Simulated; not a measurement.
**SiH2O (singlet): PBE, r2SCAN, PBE0, B3LYP, r2SCANh, wB97M-V over vertical spin and charge gaps and displaced geometries, cc-pVDZ**

Aim: run SiH2O (singlet) with these functionals over vertical spin and charge gaps and displaced geometries, and hold them against the top wave-function level at the same points.

The runs use an electronic-structure code, Gaussian basis; cc-pVDZ, all electrons in the functionals.

To be run: PBE, r2SCAN, PBE0, B3LYP, r2SCANh, wB97M-V, at charge 0, singlet; charge 0, triplet; charge 1, doublet; displaced geometry v1; displaced geometry v2 (not every functional at every point).

23 further runs of the same task are left out: 8 for a known fault of the program, 7 that didn't finish, 8 set aside as unsound or not needed.

**1. What is computed**

The geometry is a PBE0/def2-TZVP stationary point (not a proven minimum).

4 atoms, charge 0, spin multiplicity 1.

Atoms are counted from 1 here; the program's logs count them from 0.

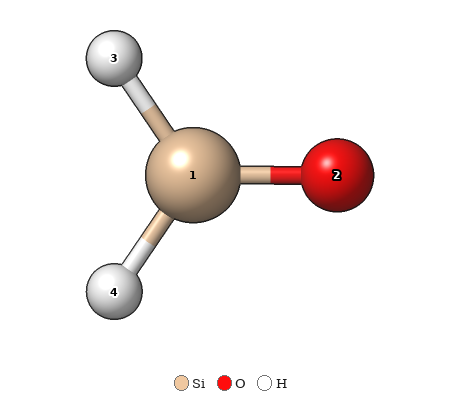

The structure; silicon light orange, oxygen red, hydrogen white; atoms are numbered from 1 in the order of the file.

No dispersion term is added; wB97M-V holds VV10 nonlocal correlation. B3LYP takes the VWN-RPA correlation.

The geometry shown and the zero of energy belong to the point charge 0, singlet. The yardstick, RCCSDT(Q), and other wave-function levels (R restricted, U unrestricted, valence and pair active spaces) come from earlier runs.

**2. PBE, charge 0, singlet**

in.yaml reads:

```yaml
crystal:
  periodic: [false, false, false]
  atoms:
    - {symbol: Si, position_ang: [0.000000, 0.000000, 0.489694]}
    - {symbol: O, position_ang: [0.000000, 0.000000, -1.026105]}
    - {symbol: H, position_ang: [0.000000, 1.230909, 1.321383]}
    - {symbol: H, position_ang: [0.000000, -1.230909, 1.321383]}
basis:
  gaussian: {orbitals: cc-pVDZ}
hamiltonian: {xc: {name: PBE}}
output: {orbitals: {seedname: orbitals}}
```

Started as:

```sh
> dft run in.yaml --threads 1 --pin off --events-out ev --progress --plain --max-ram 2393MiB
```

The program printed, shortened:

```text
Functional definition: PBE
  name "PBE"
  cite "Perdew, Burke & Ernzerhof, Phys. Rev. Lett. 77, 3865 (1996) doi:10.1103/PhysRevLett.77.3865"
  parent pbe
[...]
489 factors; their error is unknown
[...]
mean field -9950.03774574 eV, -365.6571427780 hartree, gradient 3.9e-6 eV, S^2 0.000000; 0 other end points of the search recorded, 0 dependent functions left out
reference -9950.03777121 eV, -365.6571437140 hartree; 12, 12 occupied and 30, 30 virtual orbitals, 489 factors
Total energy: -9950.03777121 eV, -365.6571437140 hartree
```

Wall time 0.51 s (1 thread of Intel Xeon Platinum 8259CL at 2.50GHz, shared host).

**3. PBE, charge 0, triplet**

in.yaml: that of step 2 with these lines changed.

```diff
@@ -9,2 +9,3 @@
   gaussian: {orbitals: cc-pVDZ}
+magnetization: {spin_polarized: true, initial_magnetization: 2}
 hamiltonian: {xc: {name: PBE}}
```

Same command.

The program printed, shortened:

```text
Functional definition: PBE
  name "PBE"
  cite "Perdew, Burke & Ernzerhof, Phys. Rev. Lett. 77, 3865 (1996) doi:10.1103/PhysRevLett.77.3865"
  parent pbe
[...]
489 factors; their error is unknown
[...]
mean field -9946.35420301 eV, -365.5217750797 hartree, gradient 1.6e-5 eV, S^2 2.003819; 4 other end points of the search recorded, 0 dependent functions left out
reference -9946.35423138 eV, -365.5217761220 hartree; 13, 11 occupied and 29, 31 virtual orbitals, 489 factors
Total energy: -9946.35423138 eV, -365.5217761220 hartree
```

Wall time 2 s (1 thread of Intel Xeon Platinum 8259CL at 2.50GHz, shared host).

From the report: ⟨S²⟩ of the determinant 2.004 (pure triplet: 2.00).

From charge 0, singlet: +84.9 kcal/mol.

**4. PBE, charge 1, doublet**

in.yaml: that of step 3 with these lines changed.

```diff
@@ -9,3 +9,4 @@
   gaussian: {orbitals: cc-pVDZ}
-magnetization: {spin_polarized: true, initial_magnetization: 2}
+total_charge: 1
+magnetization: {spin_polarized: true, initial_magnetization: 1}
 hamiltonian: {xc: {name: PBE}}
```

Launched as before.

The program printed, shortened:

```text
Functional definition: PBE
  name "PBE"
  cite "Perdew, Burke & Ernzerhof, Phys. Rev. Lett. 77, 3865 (1996) doi:10.1103/PhysRevLett.77.3865"
  parent pbe
[...]
489 factors; their error is unknown
[...]
mean field -9939.47070194 eV, -365.2688110812 hartree, gradient 6.8e-5 eV, S^2 0.756061; 5 other end points of the search recorded, 0 dependent functions left out
reference -9939.47072752 eV, -365.2688120210 hartree; 12, 11 occupied and 30, 31 virtual orbitals, 489 factors
Total energy: -9939.47072752 eV, -365.2688120210 hartree
```

Run time: 1.8 s. Hardware: 1 thread of Intel Xeon Platinum 8259CL at 2.50GHz, shared host.

From the report: ⟨S²⟩ of the determinant 0.756 (pure doublet: 0.75).

From charge 0, singlet: +243.7 kcal/mol.

**5. PBE, displaced geometry v1**

in.yaml reads:

```yaml
crystal:
  periodic: [false, false, false]
  atoms:
    - {symbol: Si, position_ang: [0.000475, 0.005088, 0.495264]}
    - {symbol: O, position_ang: [-0.000358, -0.011055, -1.031688]}
    - {symbol: H, position_ang: [0.047606, 1.279165, 1.273187]}
    - {symbol: H, position_ang: [-0.055171, -1.245468, 1.302990]}
basis:
  gaussian: {orbitals: cc-pVDZ}
hamiltonian: {xc: {name: PBE}}
output: {orbitals: {seedname: orbitals}}
```

The command is unchanged.

The program printed, shortened:

```text
Functional definition: PBE
  name "PBE"
  cite "Perdew, Burke & Ernzerhof, Phys. Rev. Lett. 77, 3865 (1996) doi:10.1103/PhysRevLett.77.3865"
  parent pbe
[...]
489 factors; their error is unknown
[...]
mean field -9950.06315627 eV, -365.6580765979 hartree, gradient 2.7e-5 eV, S^2 0.000000; 0 other end points of the search recorded, 0 dependent functions left out
reference -9950.06318191 eV, -365.6580775400 hartree; 12, 12 occupied and 30, 30 virtual orbitals, 489 factors
Total energy: -9950.06318191 eV, -365.6580775400 hartree
```

It took 0.54 s on 1 thread of Intel Xeon Platinum 8259CL at 2.50GHz, shared host.

From charge 0, singlet: -0.6 kcal/mol.

**6. PBE, displaced geometry v2**

in.yaml reads:

```yaml
crystal:
  periodic: [false, false, false]
  atoms:
    - {symbol: Si, position_ang: [0.059262, -0.000646, 0.485123]}
    - {symbol: O, position_ang: [-0.105612, 0.007728, -1.019082]}
    - {symbol: H, position_ang: [-0.028992, 1.206213, 1.320226]}
    - {symbol: H, position_ang: [0.054117, -1.310875, 1.338440]}
basis:
  gaussian: {orbitals: cc-pVDZ}
hamiltonian: {xc: {name: PBE}}
output: {orbitals: {seedname: orbitals}}
```

Launched as before.

The program printed, shortened:

```text
Functional definition: PBE
  name "PBE"
  cite "Perdew, Burke & Ernzerhof, Phys. Rev. Lett. 77, 3865 (1996) doi:10.1103/PhysRevLett.77.3865"
  parent pbe
[...]
489 factors; their error is unknown
[...]
mean field -9949.98309475 eV, -365.6551343913 hartree, gradient 4.4e-5 eV, S^2 0.000000; 0 other end points of the search recorded, 0 dependent functions left out
reference -9949.98312061 eV, -365.6551353415 hartree; 12, 12 occupied and 30, 30 virtual orbitals, 489 factors
Total energy: -9949.98312061 eV, -365.6551353415 hartree
```

Wall time 0.48 s (1 thread of Intel Xeon Platinum 8259CL at 2.50GHz, shared host).

From charge 0, singlet: +1.3 kcal/mol.

**7. r2SCAN, charge 0, singlet**

in.yaml reads:

```yaml
crystal:
  periodic: [false, false, false]
  atoms:
    - {symbol: Si, position_ang: [0.000000, 0.000000, 0.489694]}
    - {symbol: O, position_ang: [0.000000, 0.000000, -1.026105]}
    - {symbol: H, position_ang: [0.000000, 1.230909, 1.321383]}
    - {symbol: H, position_ang: [0.000000, -1.230909, 1.321383]}
basis:
  gaussian: {orbitals: cc-pVDZ}
hamiltonian: {xc: {name: r2SCAN}}
```

The command is unchanged.

The program printed, shortened:

```text
Functional definition: r2SCAN
  name "r2SCAN"
  cite "Furness, Kaplan, Ning, Perdew & Sun, J. Phys. Chem. Lett. 11, 8208 (2020) doi:10.1021/acs.jpclett.0c02405"
  cite "Furness, Kaplan, Ning, Perdew & Sun, J. Phys. Chem. Lett. 11, 9248 (2020) doi:10.1021/acs.jpclett.0c03077"
  parent r2scan
[...]
489 factors; their error is unknown
[...]
mean field -9954.54098923 eV, -365.8226339238 hartree, gradient 2.0e-5 eV, S^2 0.000000; 0 other end points of the search recorded, 0 dependent functions left out
reference -9954.54099660 eV, -365.8226341948 hartree; 12, 12 occupied and 30, 30 virtual orbitals, 489 factors
Total energy: -9954.54099660 eV, -365.8226341948 hartree
```

Wall time 1.1 s (1 thread of Intel Xeon Platinum 8259CL at 2.50GHz, shared host).

**8. r2SCAN, charge 0, triplet**

in.yaml: that of step 7 with these lines changed.

```diff
@@ -9,2 +9,4 @@
   gaussian: {orbitals: cc-pVDZ}
+magnetization: {spin_polarized: true, initial_magnetization: 2}
 hamiltonian: {xc: {name: r2SCAN}}
+output: {forces: true}
```

The command is unchanged.

The program printed:

```text
Functional definition: r2SCAN
  name "r2SCAN"
  cite "Furness, Kaplan, Ning, Perdew & Sun, J. Phys. Chem. Lett. 11, 8208 (2020) doi:10.1021/acs.jpclett.0c02405"
  cite "Furness, Kaplan, Ning, Perdew & Sun, J. Phys. Chem. Lett. 11, 9248 (2020) doi:10.1021/acs.jpclett.0c03077"
  parent r2scan
  parameter k0 = 0.174
  parameter k1 = 0.065
  parameter a1 = 4.9479
  exchange = r2scan_x(k0 = k0, k1 = k1, a1 = a1)
  correlation = r2scan_c
489 factors; their error is unknown
mean field evaluation 1: about -9945.2673 eV, gradient 3.7e1 eV
mean field evaluation 2: about -9865.4210 eV, gradient 1.2e2 eV
mean field evaluation 4: about -9950.6323 eV, gradient 7.9e0 eV
mean field evaluation 8: about -9951.0135 eV, gradient 1.6e-1 eV
mean field evaluation 16: about -9950.9966 eV, gradient 2.0e-5 eV
mean field -9950.99656140 eV, -365.6923786038 hartree, gradient 1.9e-5 eV, S^2 2.009499; 1 other end points of the search recorded, 0 dependent functions left out
the calculation of the forces begins
reference -9950.99657061 eV, -365.6923789422 hartree; 13, 11 occupied and 29, 31 virtual orbitals, 489 factors
Total energy: -9950.99657061 eV, -365.6923789422 hartree
Atom 0 at     0.000000     0.000000     0.489694 Å, force     0.000000    -0.000000     8.363088 eV/Å
Atom 1 at     0.000000     0.000000    -1.026105 Å, force    -0.000000     0.000000    -7.715459 eV/Å
Atom 2 at     0.000000     1.230909     1.321383 Å, force    -0.000000     0.287981    -0.323814 eV/Å
Atom 3 at     0.000000    -1.230909     1.321383 Å, force    -0.000000    -0.287981    -0.323814 eV/Å
Dipole moment:     0.000000     0.000000     0.271308 e Å
```

Wall time 2.4 s (1 thread of Intel Xeon Platinum 8259CL at 2.50GHz, shared host).

From the report: ⟨S²⟩ of the determinant 2.009 (pure triplet: 2.00).

From charge 0, singlet: +81.7 kcal/mol.

**9. r2SCAN, charge 1, doublet**

in.yaml: that of step 8 with these lines changed.

```diff
@@ -9,4 +9,4 @@
   gaussian: {orbitals: cc-pVDZ}
-magnetization: {spin_polarized: true, initial_magnetization: 2}
+total_charge: 1
+magnetization: {spin_polarized: true, initial_magnetization: 1}
 hamiltonian: {xc: {name: r2SCAN}}
-output: {forces: true}
```

Launched as before.

The program printed, shortened:

```text
Functional definition: r2SCAN
  name "r2SCAN"
  cite "Furness, Kaplan, Ning, Perdew & Sun, J. Phys. Chem. Lett. 11, 8208 (2020) doi:10.1021/acs.jpclett.0c02405"
  cite "Furness, Kaplan, Ning, Perdew & Sun, J. Phys. Chem. Lett. 11, 9248 (2020) doi:10.1021/acs.jpclett.0c03077"
  parent r2scan
[...]
489 factors; their error is unknown
[...]
mean field -9943.97349251 eV, -365.4342855825 hartree, gradient 2.4e-5 eV, S^2 0.761579; 1 other end points of the search recorded, 0 dependent functions left out
reference -9943.97350121 eV, -365.4342859020 hartree; 12, 11 occupied and 30, 31 virtual orbitals, 489 factors
Total energy: -9943.97350121 eV, -365.4342859020 hartree
```

Run time: 2.2 s. Hardware: 1 thread of Intel Xeon Platinum 8259CL at 2.50GHz, shared host.

From the report: ⟨S²⟩ of the determinant 0.762 (pure doublet: 0.75).

From charge 0, singlet: +243.7 kcal/mol.

**10. r2SCAN, displaced geometry v1**

in.yaml reads:

```yaml
crystal:
  periodic: [false, false, false]
  atoms:
    - {symbol: Si, position_ang: [0.000475, 0.005088, 0.495264]}
    - {symbol: O, position_ang: [-0.000358, -0.011055, -1.031688]}
    - {symbol: H, position_ang: [0.047606, 1.279165, 1.273187]}
    - {symbol: H, position_ang: [-0.055171, -1.245468, 1.302990]}
basis:
  gaussian: {orbitals: cc-pVDZ}
hamiltonian: {xc: {name: r2SCAN}}
```

Launched as before.

The program printed, shortened:

```text
Functional definition: r2SCAN
  name "r2SCAN"
  cite "Furness, Kaplan, Ning, Perdew & Sun, J. Phys. Chem. Lett. 11, 8208 (2020) doi:10.1021/acs.jpclett.0c02405"
  cite "Furness, Kaplan, Ning, Perdew & Sun, J. Phys. Chem. Lett. 11, 9248 (2020) doi:10.1021/acs.jpclett.0c03077"
  parent r2scan
[...]
489 factors; their error is unknown
[...]
mean field -9954.55431837 eV, -365.8231237607 hartree, gradient 2.8e-5 eV, S^2 0.000000; 0 other end points of the search recorded, 0 dependent functions left out
reference -9954.55432572 eV, -365.8231240310 hartree; 12, 12 occupied and 30, 30 virtual orbitals, 489 factors
Total energy: -9954.55432572 eV, -365.8231240310 hartree
```

It took 1 s on 1 thread of Intel Xeon Platinum 8259CL at 2.50GHz, shared host.

From charge 0, singlet: -0.3 kcal/mol.

**11. r2SCAN, displaced geometry v2**

in.yaml reads:

```yaml
crystal:
  periodic: [false, false, false]
  atoms:
    - {symbol: Si, position_ang: [0.059262, -0.000646, 0.485123]}
    - {symbol: O, position_ang: [-0.105612, 0.007728, -1.019082]}
    - {symbol: H, position_ang: [-0.028992, 1.206213, 1.320226]}
    - {symbol: H, position_ang: [0.054117, -1.310875, 1.338440]}
basis:
  gaussian: {orbitals: cc-pVDZ}
hamiltonian: {xc: {name: r2SCAN}}
```

Same command.

The program printed, shortened:

```text
Functional definition: r2SCAN
  name "r2SCAN"
  cite "Furness, Kaplan, Ning, Perdew & Sun, J. Phys. Chem. Lett. 11, 8208 (2020) doi:10.1021/acs.jpclett.0c02405"
  cite "Furness, Kaplan, Ning, Perdew & Sun, J. Phys. Chem. Lett. 11, 9248 (2020) doi:10.1021/acs.jpclett.0c03077"
  parent r2scan
[...]
489 factors; their error is unknown
[...]
mean field -9954.47183657 eV, -365.8200926108 hartree, gradient 4.1e-5 eV, S^2 0.000000; 0 other end points of the search recorded, 0 dependent functions left out
reference -9954.47184399 eV, -365.8200928833 hartree; 12, 12 occupied and 30, 30 virtual orbitals, 489 factors
Total energy: -9954.47184399 eV, -365.8200928833 hartree
```

Run time: 1.1 s. Hardware: 1 thread of Intel Xeon Platinum 8259CL at 2.50GHz, shared host.

From charge 0, singlet: +1.6 kcal/mol.

**12. PBE0, charge 0, singlet**

in.yaml reads:

```yaml
crystal:
  periodic: [false, false, false]
  atoms:
    - {symbol: Si, position_ang: [0.000000, 0.000000, 0.489694]}
    - {symbol: O, position_ang: [0.000000, 0.000000, -1.026105]}
    - {symbol: H, position_ang: [0.000000, 1.230909, 1.321383]}
    - {symbol: H, position_ang: [0.000000, -1.230909, 1.321383]}
basis:
  gaussian: {orbitals: cc-pVDZ}
hamiltonian: {xc: {name: PBE0}}
output: {orbitals: {seedname: orbitals}}
```

Same command.

The program printed, shortened:

```text
Functional definition: PBE0
  name "PBE0"
  cite "Adamo & Barone, J. Chem. Phys. 110, 6158 (1999) doi:10.1063/1.478522"
  cite "Perdew, Burke & Ernzerhof, Phys. Rev. Lett. 77, 3865 (1996) doi:10.1103/PhysRevLett.77.3865"
  parent pbe
[...]
397 factors; integrals over basis functions are off by at most 1.2e-3 eV
[...]
mean field -9950.66205154 eV, -365.6800855929 hartree, gradient 2.8e-5 eV, S^2 0.000000; 0 other end points of the search recorded, 0 dependent functions left out
reference -9950.66207089 eV, -365.6800863042 hartree; 12, 12 occupied and 30, 30 virtual orbitals, 397 factors
Total energy: -9950.66207089 eV, -365.6800863042 hartree
```

Wall time 0.66 s (1 thread of Intel Xeon Platinum 8259CL at 2.50GHz, shared host).

(Continued in part 2 of 3.)
